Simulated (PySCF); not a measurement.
# CHClF2: NMR shifts at several levels of theory

How much do the NMR shifts of CHClF2 (`FC(F)Cl`) depend on the level of theory, and what does each level cost?

Computed with PySCF 2.14.0, with density-fitted response routines of our own, on a single molecule in the gas phase. Atoms count from 0, in the outputs and in this text.

**What was measured.**

From G. Saielli, R. Bini, A. Bagno, Computational 19F NMR. 2. Organic compounds, RSC Adv. 2014, ESI (exp. from Berger-Braun-Kalinowski 1994 and Everett 1995): 19F shift of F0, F2 against CFCl3 (phase not stated) -71.8 ppm.

How close the calculation comes is told below.

## 1. Starting geometry

5 atoms, charge 0, multiplicity 1; geometry from: MMFF94s. The atoms were then displaced at random by about 0.03 Å, so the start is not that level's minimum.

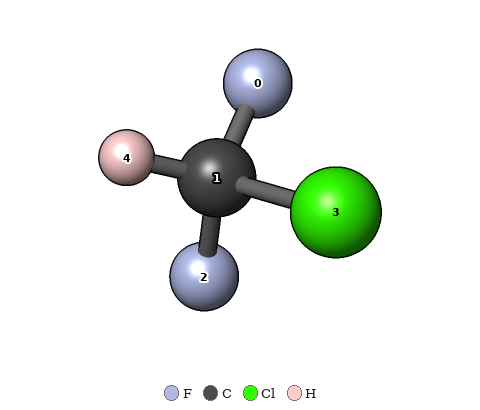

As it starts; fluorine light blue, carbon dark grey, chlorine green, hydrogen pink, atoms numbered; sticks join atoms by distance.

## 2. Optimising the geometry at PBE0-D3(BJ)/def2-SVP

The job: settings as JSON, then the geometry in Å.

```
{"job": {"xc": "PBE0", "basis": "def2-SVP", "d3": "d3bj", "grid": 1, "shake": 0.03, "kind": "geom"}, "charge": 0, "multiplicity": 1}
F     -0.495500     1.045200    -0.523150
C     -0.095390    -0.005780     0.063520
F     -0.783550    -1.057040    -0.505720
Cl     1.756380    -0.125020    -0.204860
H     -0.307090     0.032160     1.108090
```

Command:

```
OMP_NUM_THREADS=1 python probes_run.py task.json out
```

One launch serves the whole session: the jobs run in the order shown.

Standard output:

```text
step   0  E = -697.86562024  max force = 0.052905
step   1  E = -697.86660351  max force = 0.044538
step   2  E = -697.87319672  max force = 0.026133
step   3  E = -697.87562255  max force = 0.009316
step   4  E = -697.87578576  max force = 0.002537
step   5  E = -697.87579769  max force = 0.001277
step   6  E = -697.87579989  max force = 0.000364
optimisation converged
```

Wall time 6.2 s (1 thread of Arm Neoverse V2, shared host); peak memory 0.28 GiB.

The steps of the relaxation:

| step | energy from step 0 (eV) | largest force component (eV/Å) |
| --- | --- | --- |
| 0 | 0.0000 | 2.7205 |
| 1 | -0.0268 | 2.2902 |
| 2 | -0.2062 | 1.3438 |
| 3 | -0.2722 | 0.4790 |
| 4 | -0.2766 | 0.1305 |
| 5 | -0.2769 | 0.0657 |
| 6 | -0.2770 | 0.0187 |

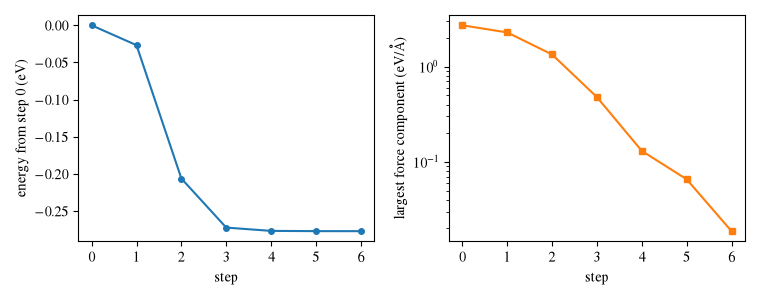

Energy and force, step by step.

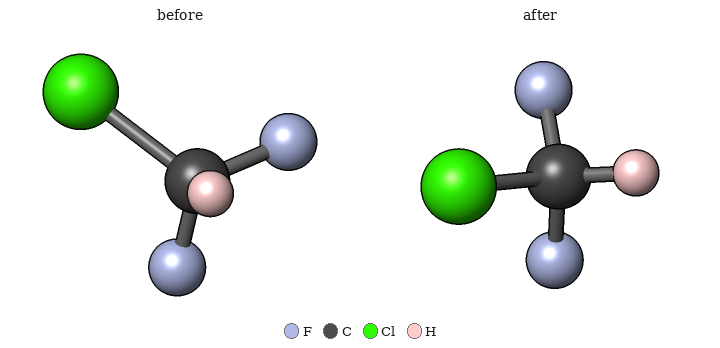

The geometry before (left) and after (right).

Distances of close pairs at the start and the end, largest changes first:

| bond | before (Å) | after (Å) | change (Å) |
| --- | --- | --- | --- |
| C1–Cl3 | 1.875 | 1.770 | -0.105 |
| F0–C1 | 1.268 | 1.328 | +0.060 |
| C1–F2 | 1.379 | 1.329 | -0.051 |
| C1–H4 | 1.066 | 1.101 | +0.035 |

The end geometry stands in the next job.

| at the end point | value |
| --- | --- |
| point group (found at 0.08 Å tolerance) | Cs |
| rotational constants (GHz, main isotopes) | 10.353, 4.840, 3.509 |
| dipole moment (D) | 1.43 |

## 3. Shielding tensors: WP04/pcSseg-2

The job: settings as JSON, then the geometry in Å.

```
{"job": {"kind": "nmr", "xc": "WP04", "basis": "pcSseg-2", "pop": false}, "charge": 0, "multiplicity": 1}
F     -0.622321     0.819382    -0.850351
C     -0.068826    -0.087071    -0.052601
F      0.690678    -0.891140    -0.788553
Cl     0.925413     0.718168     1.169864
H     -0.850101    -0.669820     0.459524
```

Level: GIAO WP04/pcSseg-2 NMR shielding, non-relativistic, gas phase.

Standard output:

```text
coarse grid: 5504 points
cycle   1  E = -706.9934671828  dE =  5.627e-01  |g| = 1.093e+00  |ddm| = 1.489e+00
cycle   2  E = -706.6656679497  dE =  3.278e-01  |g| = 1.834e+00  |ddm| = 1.122e+00
cycle   3  E = -707.1609520855  dE = -4.953e-01  |g| = 1.206e-01  |ddm| = 7.372e-01
cycle   4  E = -707.1635755883  dE = -2.624e-03  |g| = 3.537e-02  |ddm| = 1.065e-01
cycle   5  E = -707.1638020888  dE = -2.265e-04  |g| = 4.977e-03  |ddm| = 2.739e-02
cycle   6  E = -707.1638055718  dE = -3.483e-06  |g| = 1.985e-03  |ddm| = 3.855e-03
final grid: 51536 points
cycle   7  E = -707.1599574260  dE = -6.860e-05  |g| = 6.292e-03  |ddm| = 2.118e-02
cycle   8  E = -707.1599447365  dE =  1.269e-05  |g| = 1.008e-02  |ddm| = 8.871e-03
cycle   9  E = -707.1599657257  dE = -2.099e-05  |g| = 5.066e-04  |ddm| = 5.567e-03
cycle  10  E = -707.1599657459  dE = -2.022e-08  |g| = 3.110e-04  |ddm| = 3.764e-04
cycle  11  E = -707.1599657605  dE = -1.462e-08  |g| = 7.243e-05  |ddm| = 1.713e-04
cycle  12  E = -707.1599657613  dE = -7.947e-10  |g| = 1.736e-05  |ddm| = 5.301e-05
converged SCF energy = -707.1599657613

GIAO shielding tensors (ppm)
atom      isotropic    diamagn.    paramagn.     s11        s22        s33       span
  0 F      256.819     470.467    -213.648    164.892    290.854    314.711    149.819
  1 C       38.162     237.550    -199.388      7.055     51.368     56.064     49.009
  2 F      256.627     470.356    -213.730    164.487    290.769    314.624    150.137
  3 Cl     580.551    1150.203    -569.652    271.326    423.727   1046.600    775.275
  4 H       24.522      27.570      -3.048     21.608     23.115     28.844      7.236
```

It took 5.1 s on 1 thread of Arm Neoverse V2, shared host; peak memory 0.66 GiB.

Shifts follow as δ = σ(reference) − σ, with reference shieldings (ppm) from runs at the same level and on the same kind of geometry: 1H TMS 31.61, 13C TMS 172.1, 19F CFCl3 177.3, 35Cl HCl 900. The references are single molecules in the gas phase, so shifts against H2O, NH3, PH3, H3PO4 or CFCl3 are not on the usual liquid scales and can be off by tens of ppm. Atoms listed in one row are averaged.

| atoms | environment | σ (ppm) | δ (ppm) | measured |
| --- | --- | --- | --- | --- |
| C1 | sp3 CH bonded to Cl and 2 F | 38.2 | 133.9 | – |
| H4 | hydrogen on an sp3 CH bonded to Cl and 2 F | 24.52 | 7.09 | – |
| F0, F2 | fluorine of a CF2 group | 256.7 | -79.4 | -71.8 |
| Cl3 | chlorine bonded to C | 581 | 320 | – |

Measured data from: G. Saielli, R. Bini, A. Bagno, Computational 19F NMR. 2. Organic compounds, RSC Adv. 2014, ESI (exp. from Berger-Braun-Kalinowski 1994 and Everett 1995), against CFCl3.

## 4. NMR shieldings: B97-2/pcSseg-2

The job: settings as JSON, then the geometry in Å.

```
{"job": {"kind": "nmr", "xc": "B97-2", "basis": "pcSseg-2", "pop": false}, "charge": 0, "multiplicity": 1}
F     -0.622321     0.819382    -0.850351
C     -0.068826    -0.087071    -0.052601
F      0.690678    -0.891140    -0.788553
Cl     0.925413     0.718168     1.169864
H     -0.850101    -0.669820     0.459524
```

With the program's defaults for keys left out, this is: GIAO B97-2/pcSseg-2 NMR shielding, non-relativistic, gas phase.

Standard output:

```text
coarse grid: 5504 points
cycle   1  E = -698.5851109146  dE =  5.541e-01  |g| = 7.710e-01  |ddm| = 1.476e+00
cycle   2  E = -698.4467543372  dE =  1.384e-01  |g| = 1.226e+00  |ddm| = 8.162e-01
cycle   3  E = -698.6846695603  dE = -2.379e-01  |g| = 3.823e-02  |ddm| = 5.024e-01
cycle   4  E = -698.6848826651  dE = -2.131e-04  |g| = 2.115e-02  |ddm| = 4.233e-02
cycle   5  E = -698.6849616077  dE = -7.894e-05  |g| = 3.929e-03  |ddm| = 1.669e-02
cycle   6  E = -698.6849638165  dE = -2.209e-06  |g| = 1.871e-03  |ddm| = 3.708e-03
final grid: 51536 points
cycle   7  E = -698.6762640440  dE = -5.326e-05  |g| = 9.663e-03  |ddm| = 2.318e-02
cycle   8  E = -698.6762575672  dE =  6.477e-06  |g| = 1.069e-02  |ddm| = 9.090e-03
cycle   9  E = -698.6762736893  dE = -1.612e-05  |g| = 1.874e-03  |ddm| = 5.243e-03
cycle  10  E = -698.6762742543  dE = -5.649e-07  |g| = 1.867e-04  |ddm| = 9.021e-04
cycle  11  E = -698.6762742615  dE = -7.273e-09  |g| = 4.494e-05  |ddm| = 1.909e-04
cycle  12  E = -698.6762742619  dE = -3.311e-10  |g| = 2.123e-05  |ddm| = 3.639e-05
converged SCF energy = -698.6762742619

GIAO shielding tensors (ppm)
atom      isotropic    diamagn.    paramagn.     s11        s22        s33       span
  0 F      257.192     468.183    -210.992    169.396    292.295    309.884    140.487
  1 C       55.937     236.947    -181.010     27.491     66.397     73.923     46.433
  2 F      256.996     468.069    -211.073    168.992    292.256    309.739    140.747
  3 Cl     632.412    1146.757    -514.346    354.372    499.995   1042.868    688.496
  4 H       24.243      27.581      -3.338     21.088     22.788     28.853      7.765
```

Wall time 5 s (1 thread of Arm Neoverse V2, shared host); peak memory 0.66 GiB.

In short: δ C1 127.5, F0 -79.7, Cl3 304, H4 7.12 ppm (means over like atoms).

## 5. Nuclear shieldings: BHandHLYP/pcSseg-2

The job: settings as JSON, then the geometry in Å.

```
{"job": {"kind": "nmr", "xc": "BHandHLYP", "basis": "pcSseg-2", "pop": false}, "charge": 0, "multiplicity": 1}
F     -0.622321     0.819382    -0.850351
C     -0.068826    -0.087071    -0.052601
F      0.690678    -0.891140    -0.788553
Cl     0.925413     0.718168     1.169864
H     -0.850101    -0.669820     0.459524
```

Method: GIAO BHandHLYP/pcSseg-2 NMR shielding, non-relativistic, gas phase.

Standard output:

```text
coarse grid: 5504 points
cycle   1  E = -698.4996239068  dE =  5.993e-01  |g| = 7.940e-01  |ddm| = 1.444e+00
cycle   2  E = -698.4706460867  dE =  2.898e-02  |g| = 9.534e-01  |ddm| = 7.333e-01
cycle   3  E = -698.6164188693  dE = -1.458e-01  |g| = 3.265e-02  |ddm| = 3.902e-01
cycle   4  E = -698.6166394697  dE = -2.206e-04  |g| = 1.729e-02  |ddm| = 3.043e-02
cycle   5  E = -698.6166949150  dE = -5.545e-05  |g| = 5.705e-03  |ddm| = 1.275e-02
cycle   6  E = -698.6167014388  dE = -6.524e-06  |g| = 9.563e-04  |ddm| = 4.666e-03
final grid: 51536 points
cycle   7  E = -698.6141075524  dE = -1.734e-05  |g| = 2.000e-03  |ddm| = 1.020e-02
cycle   8  E = -698.6141076654  dE = -1.130e-07  |g| = 1.870e-03  |ddm| = 1.482e-03
cycle   9  E = -698.6141081325  dE = -4.671e-07  |g| = 2.166e-04  |ddm| = 6.809e-04
cycle  10  E = -698.6141081398  dE = -7.340e-09  |g| = 7.642e-05  |ddm| = 1.517e-04
cycle  11  E = -698.6141081410  dE = -1.117e-09  |g| = 1.043e-05  |ddm| = 5.683e-05
cycle  12  E = -698.6141081410  dE = -3.024e-11  |g| = 4.743e-06  |ddm| = 1.148e-05
converged SCF energy = -698.6141081410

GIAO shielding tensors (ppm)
atom      isotropic    diamagn.    paramagn.     s11        s22        s33       span
  0 F      272.053     467.926    -195.872    180.835    308.957    326.367    145.532
  1 C       60.913     234.310    -173.397     35.045     70.268     77.426     42.381
  2 F      271.848     467.820    -195.972    180.411    308.890    326.242    145.831
  3 Cl     633.489    1146.216    -512.727    347.614    500.192   1052.662    705.048
  4 H       24.567      27.510      -2.944     21.353     23.039     29.308      7.954
```

It took 5.1 s on 1 thread of Arm Neoverse V2, shared host; peak memory 0.66 GiB.

This run: δ C1 123.4, F0 -69.9, Cl3 302, H4 6.88 ppm (means over like atoms).

## 6. NMR shieldings: CAM-B3LYP/pcSseg-2

The job: settings as JSON, then the geometry in Å.

```
{"job": {"kind": "nmr", "xc": "CAM-B3LYP", "basis": "pcSseg-2", "pop": false}, "charge": 0, "multiplicity": 1}
F     -0.622321     0.819382    -0.850351
C     -0.068826    -0.087071    -0.052601
F      0.690678    -0.891140    -0.788553
Cl     0.925413     0.718168     1.169864
H     -0.850101    -0.669820     0.459524
```

With the program's defaults for keys left out, this is: GIAO CAM-B3LYP/pcSseg-2 NMR shielding, non-relativistic, gas phase.

Standard output:

```text
coarse grid: 5504 points
cycle   1  E = -698.5458797057  dE =  5.947e-01  |g| = 8.357e-01  |ddm| = 1.442e+00
cycle   2  E = -698.4761144731  dE =  6.977e-02  |g| = 1.131e+00  |ddm| = 8.096e-01
cycle   3  E = -698.6733413109  dE = -1.972e-01  |g| = 4.268e-02  |ddm| = 4.307e-01
cycle   4  E = -698.6735991212  dE = -2.578e-04  |g| = 2.791e-02  |ddm| = 4.047e-02
cycle   5  E = -698.6737300006  dE = -1.309e-04  |g| = 5.222e-03  |ddm| = 1.676e-02
cycle   6  E = -698.6737370387  dE = -7.038e-06  |g| = 9.119e-04  |ddm| = 5.591e-03
final grid: 51536 points
cycle   7  E = -698.6695418460  dE = -3.162e-05  |g| = 2.690e-03  |ddm| = 1.289e-02
cycle   8  E = -698.6695417073  dE =  1.387e-07  |g| = 2.898e-03  |ddm| = 1.970e-03
cycle   9  E = -698.6695428403  dE = -1.133e-06  |g| = 3.046e-04  |ddm| = 1.027e-03
cycle  10  E = -698.6695428537  dE = -1.342e-08  |g| = 9.270e-05  |ddm| = 1.929e-04
cycle  11  E = -698.6695428553  dE = -1.563e-09  |g| = 2.511e-05  |ddm| = 7.202e-05
cycle  12  E = -698.6695428554  dE = -9.663e-11  |g| = 9.994e-06  |ddm| = 2.071e-05
converged SCF energy = -698.6695428554

GIAO shielding tensors (ppm)
atom      isotropic    diamagn.    paramagn.     s11        s22        s33       span
  0 F      258.047     468.109    -210.062    167.634    294.878    311.629    143.995
  1 C       52.791     234.769    -181.977     24.050     62.300     72.024     47.975
  2 F      257.836     467.999    -210.162    167.198    294.848    311.462    144.264
  3 Cl     604.040    1146.372    -542.332    305.544    462.746   1043.830    738.285
  4 H       24.254      27.667      -3.413     21.120     22.805     28.838      7.718
```

It took 6.9 s on 1 thread of Arm Neoverse V2, shared host; peak memory 0.69 GiB.

Key values: δ C1 129.8, F0 -71.9, Cl3 330, H4 7.08 ppm (means over like atoms).

## 7. Shielding tensors: wB97X-D/pcSseg-2

The job: settings as JSON, then the geometry in Å.

```
{"job": {"kind": "nmr", "xc": "wB97X-D", "basis": "pcSseg-2", "pop": false}, "charge": 0, "multiplicity": 1}
F     -0.622321     0.819382    -0.850351
C     -0.068826    -0.087071    -0.052601
F      0.690678    -0.891140    -0.788553
Cl     0.925413     0.718168     1.169864
H     -0.850101    -0.669820     0.459524
```

Method: GIAO wB97X-D/pcSseg-2 NMR shielding, non-relativistic, gas phase.

Standard output:

```text
coarse grid: 5504 points
cycle   1  E = -698.5037240618  dE =  5.967e-01  |g| = 8.492e-01  |ddm| = 1.450e+00
cycle   2  E = -698.4718685650  dE =  3.186e-02  |g| = 1.043e+00  |ddm| = 7.851e-01
cycle   3  E = -698.6387976221  dE = -1.669e-01  |g| = 4.524e-02  |ddm| = 3.919e-01
cycle   4  E = -698.6391391042  dE = -3.415e-04  |g| = 2.582e-02  |ddm| = 4.081e-02
cycle   5  E = -698.6392594804  dE = -1.204e-04  |g| = 5.428e-03  |ddm| = 1.652e-02
cycle   6  E = -698.6392681599  dE = -8.680e-06  |g| = 1.021e-03  |ddm| = 6.454e-03
final grid: 51536 points
cycle   7  E = -698.6456980152  dE = -1.526e-04  |g| = 8.358e-03  |ddm| = 2.683e-02
cycle   8  E = -698.6456986757  dE = -6.605e-07  |g| = 8.283e-03  |ddm| = 6.100e-03
cycle   9  E = -698.6457070712  dE = -8.396e-06  |g| = 7.345e-04  |ddm| = 2.679e-03
cycle  10  E = -698.6457071654  dE = -9.426e-08  |g| = 2.806e-04  |ddm| = 5.720e-04
cycle  11  E = -698.6457071802  dE = -1.473e-08  |g| = 4.691e-05  |ddm| = 1.828e-04
cycle  12  E = -698.6457071809  dE = -7.115e-10  |g| = 2.836e-05  |ddm| = 7.105e-05
converged SCF energy = -698.6457071809

GIAO shielding tensors (ppm)
atom      isotropic    diamagn.    paramagn.     s11        s22        s33       span
  0 F      261.648     467.194    -205.547    172.507    297.875    314.561    142.054
  1 C       56.278     237.098    -180.820     27.775     65.720     75.341     47.566
  2 F      261.444     467.090    -205.646    172.058    297.874    314.401    142.343
  3 Cl     625.518    1146.421    -520.903    337.891    492.852   1045.810    707.919
  4 H       24.355      27.520      -3.165     21.214     22.912     28.939      7.725
```

It took 6.6 s on 1 thread of Arm Neoverse V2, shared host; peak memory 0.68 GiB.

Key values: δ C1 128.1, F0 -75.1, Cl3 310, H4 7.00 ppm (means over like atoms).

## 8. Nuclear shieldings: LC-wPBE/pcSseg-2

The job: settings as JSON, then the geometry in Å.

```
{"job": {"kind": "nmr", "xc": "LC-wPBE", "basis": "pcSseg-2", "pop": false}, "charge": 0, "multiplicity": 1}
F     -0.622321     0.819382    -0.850351
C     -0.068826    -0.087071    -0.052601
F      0.690678    -0.891140    -0.788553
Cl     0.925413     0.718168     1.169864
H     -0.850101    -0.669820     0.459524
```

Method: GIAO LC-wPBE/pcSseg-2 NMR shielding, non-relativistic, gas phase.

Standard output:

```text
coarse grid: 5504 points
cycle   1  E = -698.2977591844  dE =  6.268e-01  |g| = 8.890e-01  |ddm| = 1.442e+00
cycle   2  E = -698.2952239758  dE =  2.535e-03  |g| = 1.017e+00  |ddm| = 7.780e-01
cycle   3  E = -698.4500113988  dE = -1.548e-01  |g| = 5.837e-02  |ddm| = 3.643e-01
cycle   4  E = -698.4506345952  dE = -6.232e-04  |g| = 2.941e-02  |ddm| = 4.841e-02
cycle   5  E = -698.4508087755  dE = -1.742e-04  |g| = 6.222e-03  |ddm| = 2.014e-02
cycle   6  E = -698.4508252867  dE = -1.651e-05  |g| = 1.323e-03  |ddm| = 9.431e-03
cycle   7  E = -698.4508267410  dE = -1.454e-06  |g| = 3.162e-04  |ddm| = 3.240e-03
final grid: 51536 points
cycle   8  E = -698.4624670695  dE = -1.155e-04  |g| = 9.730e-03  |ddm| = 2.255e-02
cycle   9  E = -698.4624658313  dE =  1.238e-06  |g| = 1.010e-02  |ddm| = 6.008e-03
cycle  10  E = -698.4624787008  dE = -1.287e-05  |g| = 5.019e-04  |ddm| = 3.052e-03
cycle  11  E = -698.4624787293  dE = -2.843e-08  |g| = 1.162e-04  |ddm| = 2.149e-04
cycle  12  E = -698.4624787302  dE = -8.974e-10  |g| = 2.893e-05  |ddm| = 9.125e-05
converged SCF energy = -698.4624787302

GIAO shielding tensors (ppm)
atom      isotropic    diamagn.    paramagn.     s11        s22        s33       span
  0 F      268.728     467.176    -198.448    179.889    305.158    321.136    141.247
  1 C       58.860     236.543    -177.683     30.274     66.271     80.034     49.760
  2 F      268.536     467.064    -198.528    179.502    305.159    320.946    141.444
  3 Cl     630.425    1146.167    -515.742    342.038    499.129   1050.109    708.071
  4 H       24.386      27.893      -3.507     21.212     22.938     29.009      7.797
```

It took 8.8 s on 1 thread of Arm Neoverse V2, shared host; peak memory 0.6 GiB.

In short: δ C1 129.4, F0 -65.0, Cl3 314, H4 6.93 ppm (means over like atoms).

## 9. Nuclear shieldings: PBE0/STO-3G

The job: settings as JSON, then the geometry in Å.

```
{"job": {"kind": "nmr", "xc": "PBE0", "basis": "STO-3G", "pop": true}, "charge": 0, "multiplicity": 1}
F     -0.622321     0.819382    -0.850351
C     -0.068826    -0.087071    -0.052601
F      0.690678    -0.891140    -0.788553
Cl     0.925413     0.718168     1.169864
H     -0.850101    -0.669820     0.459524
```

Level: GIAO PBE0/STO-3G NMR shielding, non-relativistic, gas phase.

Standard output:

```text
coarse grid: 5504 points
cycle   1  E = -689.7563765970  dE =  3.596e-01  |g| = 6.759e-01  |ddm| = 2.858e+00
cycle   2  E = -689.7361798138  dE =  2.020e-02  |g| = 7.825e-01  |ddm| = 1.869e+00
cycle   3  E = -689.9105933326  dE = -1.744e-01  |g| = 1.870e-02  |ddm| = 9.758e-01
cycle   4  E = -689.9107634376  dE = -1.701e-04  |g| = 7.187e-03  |ddm| = 6.578e-02
cycle   5  E = -689.9107914481  dE = -2.801e-05  |g| = 6.721e-04  |ddm| = 1.926e-02
cycle   6  E = -689.9107916532  dE = -2.050e-07  |g| = 6.304e-05  |ddm| = 1.426e-03
final grid: 51536 points
cycle   7  E = -689.8653043008  dE = -2.097e-06  |g| = 2.547e-03  |ddm| = 7.509e-03
cycle   8  E = -689.8653042488  dE =  5.197e-08  |g| = 2.593e-03  |ddm| = 6.288e-03
cycle   9  E = -689.8653062134  dE = -1.965e-06  |g| = 4.360e-05  |ddm| = 3.208e-03
cycle  10  E = -689.8653062142  dE = -8.504e-10  |g| = 1.380e-05  |ddm| = 1.249e-04
converged SCF energy = -689.8653062142

GIAO shielding tensors (ppm)
atom      isotropic    diamagn.    paramagn.     s11        s22        s33       span
  0 F      375.401     452.861     -77.460    306.288    373.029    446.885    140.597
  1 C      137.976     251.323    -113.347    100.568    148.239    165.121     64.553
  2 F      375.312     452.811     -77.499    306.329    372.852    446.755    140.426
  3 Cl     950.201    1127.137    -176.937    849.373    911.964   1089.265    239.892
  4 H       27.878      29.202      -1.324     23.351     26.338     33.946     10.594
```

Run time: 0.9 s. Hardware: 1 thread of Arm Neoverse V2, shared host; peak memory 0.39 GiB.

This run: δ C1 96.7, F0 -71.0, Cl3 76, H4 4.73 ppm (means over like atoms).

## 10. Shielding tensors: PBE0/6-31G

The job: settings as JSON, then the geometry in Å.

```
{"job": {"kind": "nmr", "xc": "PBE0", "basis": "6-31G", "pop": true}, "charge": 0, "multiplicity": 1}
F     -0.622321     0.819382    -0.850351
C     -0.068826    -0.087071    -0.052601
F      0.690678    -0.891140    -0.788553
Cl     0.925413     0.718168     1.169864
H     -0.850101    -0.669820     0.459524
```

With the program's defaults for keys left out, this is: GIAO PBE0/6-31G NMR shielding, non-relativistic, gas phase.

Standard output:

```text
coarse grid: 5504 points
cycle   1  E = -697.9712109585  dE =  6.789e-01  |g| = 7.473e-01  |ddm| = 2.179e+00
cycle   2  E = -697.8444717385  dE =  1.267e-01  |g| = 1.150e+00  |ddm| = 1.526e+00
cycle   3  E = -698.0971824923  dE = -2.527e-01  |g| = 2.725e-02  |ddm| = 8.226e-01
cycle   4  E = -698.0973159619  dE = -1.335e-04  |g| = 1.971e-02  |ddm| = 6.819e-02
cycle   5  E = -698.0974158847  dE = -9.992e-05  |g| = 1.878e-03  |ddm| = 2.669e-02
cycle   6  E = -698.0974167290  dE = -8.444e-07  |g| = 3.876e-04  |ddm| = 2.554e-03
final grid: 51536 points
cycle   7  E = -698.0902009839  dE = -6.493e-06  |g| = 5.062e-03  |ddm| = 1.008e-02
cycle   8  E = -698.0901969870  dE =  3.997e-06  |g| = 7.100e-03  |ddm| = 8.268e-03
cycle   9  E = -698.0902061085  dE = -9.121e-06  |g| = 2.971e-04  |ddm| = 4.582e-03
cycle  10  E = -698.0902061309  dE = -2.244e-08  |g| = 4.073e-05  |ddm| = 3.789e-04
cycle  11  E = -698.0902061310  dE = -1.273e-10  |g| = 3.057e-05  |ddm| = 6.000e-05
converged SCF energy = -698.0902061310

GIAO shielding tensors (ppm)
atom      isotropic    diamagn.    paramagn.     s11        s22        s33       span
  0 F      260.399     473.132    -212.733    179.634    287.319    314.244    134.609
  1 C       75.781     244.715    -168.934     44.802     86.936     95.605     50.803
  2 F      260.221     473.042    -212.822    179.245    287.344    314.073    134.827
  3 Cl     653.582    1144.005    -490.423    367.279    545.548   1047.920    680.641
  4 H       25.562      27.142      -1.581     22.041     23.788     30.856      8.814
```

Run time: 1.8 s. Hardware: 1 thread of Arm Neoverse V2, shared host; peak memory 0.39 GiB.

Key values: δ C1 123.8, F0 -82.9, Cl3 278, H4 7.05 ppm (means over like atoms).

(Part 1 of 2 ends here.)
